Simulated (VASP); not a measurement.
**GW-BSE spectrum of HfS2**

What does the electron-hole attraction do to the spectrum of HfS2? The cell is of the CdI2 type, one of the forms listed for this formula. The start joins lattice constants measured in a paper with the fractional positions of a database entry.

Calculated with VASP 6.6.1; PBE; plane waves and PAW (Hf_sv_GW, S), in the first sound run; inputs show where later runs differ.

### 1. Starting point

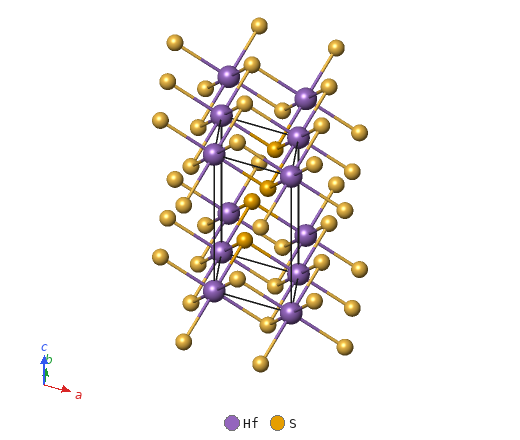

The starting structure, seen from a free direction (hafnium purple, sulfur orange). 1×2×1 cells are drawn. Some periodic images of atoms are drawn too.

As a file:

```cif
data_structure
_symmetry_space_group_name_H-M 'P-3m1'
_symmetry_Int_Tables_number 164
_cell_length_a 3.6350
_cell_length_b 3.6350
_cell_length_c 5.8500
_cell_angle_alpha 90.000
_cell_angle_beta 90.000
_cell_angle_gamma 120.000
_cell_volume 66.94
loop_
_atom_site_label
_atom_site_type_symbol
_atom_site_symmetry_multiplicity
_atom_site_Wyckoff_symbol
_atom_site_fract_x
_atom_site_fract_y
_atom_site_fract_z
_atom_site_occupancy
Hf1 Hf 1 a 0.00000 0.00000 0.00000 1
S1 S 2 d 0.66667 0.33333 0.76395 1
```

### 2. Relaxation

The atoms are relaxed first inside the given cell, which is kept (ISIF = 2), since band edges depend on the positions.

File INCAR:

```
SYSTEM = HfS2
PREC = Accurate
ENCUT = 410
EDIFF = 1E-06
NELM = 100
ISMEAR = 0
SIGMA = 0.05
LREAL = .FALSE.
ALGO = Normal
GGA = PE
NBANDS = 18
LASPH = .TRUE.
LWAVE = .FALSE.
LCHARG = .FALSE.
KPAR = 8
IBRION = 2
NSW = 60
ISIF = 2
EDIFFG = -0.01
```

File POSCAR:

```
HfS2
1.0
    3.6350000000      0.0000000000      0.0000000000
   -1.8175000000      3.1480020000      0.0000000000
    0.0000000000      0.0000000000      5.8500000000
Hf S
1 2
Direct
    0.0000000000      0.0000000000      0.0000000000
    0.6666666700      0.3333333300      0.7639520500
    0.3333333300      0.6666666700      0.2360479500
```

File KPOINTS:

```
Automatic mesh
0
Gamma
7 7 4
0 0 0
```

PAW data sets: Hf_sv_GW and S (PBE family, release 64).

The run is started by

```console
$ mpirun -np 8 vasp_std
```

The log of the run:

```text
[banner, memory and clock lines left out]
running    8 mpi-ranks, on    1 nodes
 distrk:  each k-point on    1 cores,    8 groups
 distr:  one band on    1 cores,    1 groups

 POSCAR found type information on POSCAR HfS
 POSCAR found :  2 types and       3 ions
|                                                                             |
|           W    W    AA    RRRRR   N    N  II  N    N   GGGG   !!!           |
|           W    W   A  A   R    R  NN   N  II  NN   N  G    G  !!!           |
|           W    W  A    A  R    R  N N  N  II  N N  N  G       !!!           |
|           W WW W  AAAAAA  RRRRR   N  N N  II  N  N N  G  GGG   !            |
|           WW  WW  A    A  R   R   N   NN  II  N   NN  G    G                |
|           W    W  A    A  R    R  N    N  II  N    N   GGGG   !!!           |
|                                                                             |
|     For optimal performance we recommend to set                             |
|       NCORE = 2 up to number-of-cores-per-socket                            |
|     NCORE specifies how many cores store one orbital (NPAR=cpu/NCORE).      |
|     This setting can greatly improve the performance of VASP for DFT.       |
|     The default, NCORE=1 might be grossly inefficient on modern             |
|     multi-core architectures or massively parallel machines. Do your        |
|     Unfortunately you need to use the default for GW and RPA                |
|     calculations (for HF NCORE is supported but not extensively tested      |
|     yet).                                                                   |
|                                                                             |

 LDA part: xc-table for (Slater+PW92), standard interpolation
 POSCAR, INCAR and KPOINTS ok, starting setup
 FFT: planning ... GRIDC
 FFT: planning ... GRID_SOFT
 FFT: planning ... GRID
 WAVECAR not read
 entering main loop
       N       E                     dE             d eps       ncg     rms          rms(c)
DAV:   1     0.153419958266E+03    0.15342E+03   -0.10472E+04  1008   0.100E+03
DAV:   2    -0.189191718067E+02   -0.17234E+03   -0.16938E+03  1374   0.253E+02
DAV:   3    -0.283320703521E+02   -0.94129E+01   -0.93922E+01  1354   0.665E+01
DAV:   4    -0.283969147104E+02   -0.64844E-01   -0.64808E-01  1436   0.598E+00
DAV:   5    -0.283978229673E+02   -0.90826E-03   -0.90799E-03  1420   0.612E-01    0.882E+01
DAV:   6    -0.257905567541E+02    0.26073E+01   -0.66659E+00  1110   0.122E+01    0.638E+01
DAV:   7    -0.258935288503E+02   -0.10297E+00   -0.40479E+00  1342   0.106E+01    0.811E+00
DAV:   8    -0.256452373787E+02    0.24829E+00   -0.11494E+00  1154   0.531E+00    0.432E+00
DAV:   9    -0.256299689297E+02    0.15268E-01   -0.11973E-01  1292   0.185E+00    0.935E+00
DAV:  10    -0.256275930201E+02    0.23759E-02   -0.24513E-02  1316   0.900E-01    0.409E+00
DAV:  11    -0.256276718478E+02   -0.78828E-04   -0.96623E-04  1322   0.223E-01    0.824E-01
DAV:  12    -0.256276467882E+02    0.25060E-04   -0.15566E-04  1210   0.742E-02    0.403E-01
DAV:  13    -0.256276498566E+02   -0.30685E-05   -0.28124E-05  1350   0.283E-02    0.735E-02
DAV:  14    -0.256276507858E+02   -0.92917E-06   -0.32782E-06  1198   0.979E-03
   1 F= -.25627651E+02 E0= -.25627651E+02  d E =-.256277E+02
 curvature:   0.00 expect dE= 0.000E+00 dE for cont linesearch  0.000E+00
 trial: gam= 0.00000 g(F)=  0.639E-01 g(S)=  0.000E+00 ort = 0.000E+00 (trialstep = 0.100E+01)
 search vector abs. value=  0.639E-01
 bond charge predicted
       N       E                     dE             d eps       ncg     rms          rms(c)
DAV:   1    -0.256621507453E+02   -0.34501E-01   -0.33365E+00  1018   0.794E+00    0.240E+00
DAV:   2    -0.256719462530E+02   -0.97955E-02   -0.13086E-01  1256   0.193E+00    0.803E-01
DAV:   3    -0.256715650282E+02    0.38122E-03   -0.25710E-03  1432   0.295E-01    0.289E-01
DAV:   4    -0.256715506408E+02    0.14387E-04   -0.35731E-04  1352   0.975E-02    0.235E-01
DAV:   5    -0.256715384940E+02    0.12147E-04   -0.23178E-05  1230   0.261E-02    0.954E-02
DAV:   6    -0.256715319327E+02    0.65613E-05   -0.43440E-05  1220   0.336E-02    0.891E-02
DAV:   7    -0.256715315592E+02    0.37344E-06   -0.64611E-06  1132   0.140E-02
   2 F= -.25671532E+02 E0= -.25671532E+02  d E =-.438808E-01
 trial-energy change:   -0.043881  1 .order   -0.043985   -0.063926   -0.024044
 step:   1.6029(harm=  1.6029)  dis= 0.06294  next Energy=   -25.678884 (dE=-0.512E-01)
 bond charge predicted
       N       E                     dE             d eps       ncg     rms          rms(c)
DAV:   1    -0.256754978724E+02   -0.39659E-02   -0.12112E+00  1012   0.476E+00    0.133E+00
DAV:   2    -0.256790987522E+02   -0.36009E-02   -0.48120E-02  1288   0.116E+00    0.476E-01
DAV:   3    -0.256789572530E+02    0.14150E-03   -0.85135E-04  1408   0.170E-01    0.174E-01
DAV:   4    -0.256789498870E+02    0.73660E-05   -0.11995E-04  1346   0.558E-02    0.139E-01
DAV:   5    -0.256789439462E+02    0.59408E-05   -0.11777E-05  1256   0.179E-02    0.520E-02
DAV:   6    -0.256789412446E+02    0.27016E-05   -0.14805E-05  1234   0.191E-02    0.542E-02
DAV:   7    -0.256789410774E+02    0.16721E-06   -0.17941E-06   980   0.741E-03
   3 F= -.25678941E+02 E0= -.25678941E+02  d E =-.512903E-01
 curvature:  -0.80 expect dE=-0.361E-05 dE for cont linesearch -0.361E-05
 trial: gam=-0.00832 g(F)=  0.450E-05 g(S)=  0.000E+00 ort = 0.536E-03 (trialstep = 0.112E+01)
 search vector abs. value=  0.417E-09
 reached required accuracy - stopping structural energy minimisation
```

The job ended after 14 s (8 MPI ranks of AMD EPYC 7R43, shared host; peak memory 1.3 GiB; 1.8 min of CPU time).

Lines that name or quote the potential files are left out of all logs, and their timing lines are given in words.

Parts of OUTCAR (step 2):

```text
ion  position               nearest neighbor table
   1  0.000  0.000  0.000-   3 2.51   2 2.51   3 2.51   2 2.51   2 2.51   3 2.51
   2  0.667  0.333  0.764-   1 2.51   1 2.51   1 2.51
   3  0.333  0.667  0.236-   1 2.51   1 2.51   1 2.51

  LATTYP: Found a hexagonal cell.
 ALAT       =     3.6350000000
 C/A-ratio  =     1.6093535076

 Subroutine GETGRP returns: Found 12 space group operations
 (whereof 12 operations were pure point group operations)

The static configuration has the point symmetry D_3d.

 Found     28 irreducible k-points:

   k-points           NKPTS =     28   k-points in BZ     NKDIM =     28   number of bands    NBANDS=     18

   dimension x,y,z NGX =    24 NGY =   24 NGZ =   40
   dimension x,y,z NGXF=    48 NGYF=   48 NGZF=   80

   ENCUT  =  410.0 eV  30.13 Ry    5.49 a.u.   6.00  6.00  9.66*2*pi/ulx,y,z

   NELECT =      24.0000    total number of electrons

 k-points in reciprocal lattice and weights: Automatic mesh
   0.00000000  0.00000000  0.00000000       0.005
   0.14285714 -0.00000000  0.00000000       0.031
   0.28571429 -0.00000000  0.00000000       0.031
   0.42857143 -0.00000000  0.00000000       0.031
   0.14285714  0.14285714  0.00000000       0.031
   0.28571429  0.14285714  0.00000000       0.061
   0.42857143  0.14285714  0.00000000       0.031
   0.28571429  0.28571429  0.00000000       0.031
   0.00000000  0.00000000  0.25000000       0.010
[...]
0.42857143  0.14285714  0.50000000       0.031
   0.28571429  0.28571429  0.50000000       0.031

 average (electrostatic) potential at core
       1 -87.3769       2 -85.8900       3 -85.8900

 E-fermi :   4.9889

 k-point     1 :       0.0000    0.0000    0.0000
  band No.  band energies     occupation
    ...
      8       1.8239      2.00000
      9       1.8239      2.00000
     10       4.5269      2.00000
     11       4.5269      2.00000
     12       4.6703      2.00000
     13       6.5736      0.00000
     14       6.5736      0.00000
     15       7.1935      0.00000
     16       9.9674      0.00000
     17       9.9674      0.00000
    ...

 k-point     2 :       0.1429   -0.0000    0.0000
  band No.  band energies     occupation
    ...
      8       1.5940      2.00000
      9       1.9420      2.00000
     10       3.2634      2.00000
     11       4.0339      2.00000
     12       4.6106      2.00000
     13       6.5177      0.00000
     14       7.1667      0.00000
     15       7.5428      0.00000
     16       9.5987      0.00000
     17       9.9710      0.00000
    ...

 k-point     3 :       0.2857   -0.0000    0.0000
  band No.  band energies     occupation
    ...
      8       1.3511      2.00000
      9       1.6534      2.00000
     10       2.1352      2.00000
     11       3.4483      2.00000
     12       3.8877      2.00000
     13       6.1109      0.00000
     14       7.9656      0.00000
     15       8.2291      0.00000
     16      10.3288      0.00000
     17      10.3694      0.00000
    ...

  Total        0.3221627      0.3221626      0.7295072     -0.0000000      0.0000000      0.0000000
  in kB        7.7106415      7.7106398     17.4600253     -0.0000000      0.0000000      0.0000000
  external PRESSURE =      10.9604355 kB  Pullay stress =       0.0000000 kB

  energy-cutoff  :      410.00
  volume of cell :       66.94
      direct lattice vectors                 reciprocal lattice vectors
     3.635000000  0.000000000  0.000000000     0.275103164  0.158830903  0.000000000
    -1.817500000  3.148002000  0.000000000     0.000000000  0.317661806  0.000000000
     0.000000000  0.000000000  5.850000000     0.000000000  0.000000000  0.170940171

 POSITION                                       TOTAL-FORCE (eV/Angst)
 -----------------------------------------------------------------------------------
      0.00000      0.00000      0.00000         0.000000      0.000000      0.000000
      1.81750      1.04933      4.40618         0.000000      0.000000     -0.006829
     -0.00000      2.09867      1.44382        -0.000000     -0.000000      0.006829
 -----------------------------------------------------------------------------------
    total drift:                                0.000000     -0.000000     -0.000000

  FREE ENERGIE OF THE ION-ELECTRON SYSTEM (eV)
  ---------------------------------------------------
  free  energy   TOTEN  =       -25.6789410774 eV

  energy  without entropy=      -25.6789410774  energy(sigma->0) =      -25.67894108

 reached required accuracy - stopping structural energy minimisation

[... 3 further parts left out ...]
```

CONTCAR:

```
HfS2
   1.00000000000000
     3.6349999999999998    0.0000000000000000    0.0000000000000000
    -1.8174999999999999    3.1480020000000000    0.0000000000000000
     0.0000000000000000    0.0000000000000000    5.8499999999999996
  Hf              S
     1     2
Direct
     0.0000000000000000    0.0000000000000000    0.0000000000000000
     0.6666666699999979    0.3333333300000021    0.7531927088778559
     0.3333333300000021    0.6666666699999979    0.2468072911221440
```

The run keeps the 12 symmetry operations of its start, so it cannot find a distortion of lower symmetry.

Step by step:

```csv
step,energy less that of the first step (eV),largest force (eV/Å)
1,0.0000,0.8140
2,-0.0439,0.3062
3,-0.0513,0.0068
```

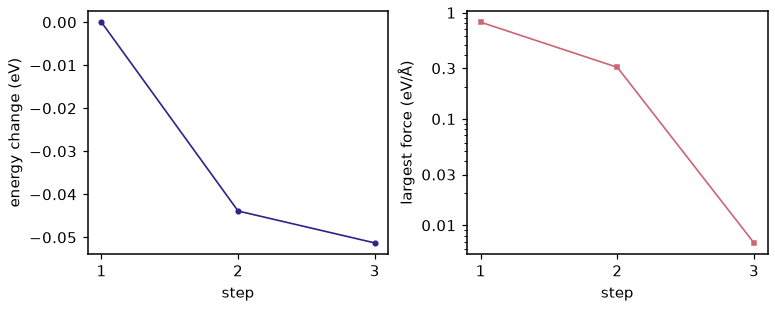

Energy and largest force along the relaxation.

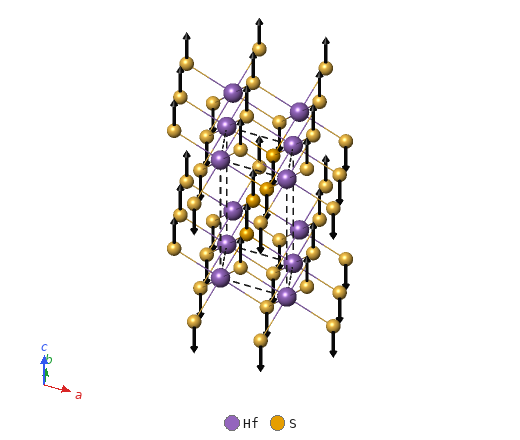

Displacements in the relaxation, exaggerated; the longest in the cell stands for 0.06 Å. 1×2×1 cells are drawn. Some periodic images of atoms are drawn too.

The atoms that moved most (Å):

| atom | dx | dy | dz | length |
| --- | --- | --- | --- | --- |
| S2 | 0.000 | 0.000 | -0.063 | 0.063 |
| S3 | 0.000 | 0.000 | 0.063 | 0.063 |

The relaxed structure:

```xyz
3
Lattice="3.6350 0.0000 0.0000 -1.8175 3.1480 0.0000 0.0000 0.0000 5.8500" Properties=species:S:1:pos:R:3 pbc="T T T"
Hf    0.0000    0.0000    0.0000
S     1.8175    1.0493    4.4062
S     0.0000    2.0987    1.4438
```

This step gave:

- free energy (TOTEN): -25.68 eV
- Fermi energy: 4.989 eV
- pressure: 1.096 GPa

At PBE, with these data sets, the largest force is down to 0.0068 eV/Å.

(Continued in part 2 of 4.)

[Lines on the potential files, build, host, timing and source positions are cut from VASP's logs without a mark.]

[Logs are printed without paths, hosts, clocks, repeated set-up lines and the standing remarks that a program may print on its own settings, such as how far it seeks lower states.]

[Hosts, paths, dates, database ids (printed as entryN), source tags and the programs' standing remarks are cut or masked in the printed files.]

[Pressures printed for these runs are not shown converged in the cutoff: they can be off by several GPa and have the wrong sign.]

[In band tables of VASP the shares of atoms and orbitals are scaled to a sum of 1 inside the atoms' spheres.]
